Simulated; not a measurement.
# How RbBr expands on heating

RbBr in the cubic space group Fm3̄m; a = 6.886 Å. Computed with PBE+D3(BJ) phonons in the quasi-harmonic approximation.

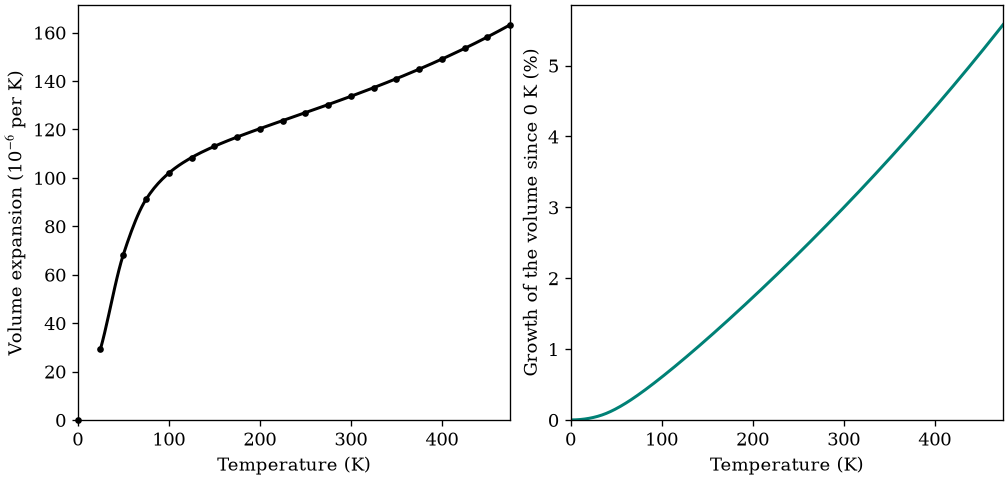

At 300 K the volume grows by 133.7 × 10⁻⁶ per kelvin, which is 44.6 × 10⁻⁶ for a length. From 0 to 475 K the volume grows by 5.58 % in all. These are quasi-harmonic values: phonons at several volumes, no other anharmonic effects.

Measured cost of this study's runs, whether or not they are used above (unnamed code, PBE+D3(BJ), RbBr, 2 atoms, k-mesh 8×8×8), all on 4 threads of Arm Neoverse V2, shared host:

| run | cutoff | q-mesh | wall time |
| --- | --- | --- | --- |
| cell relaxation | 420 eV | – | 2.8 s |
| DFPT phonons and thermal expansion | 487.2 eV | 4×4×4 | 14 min |
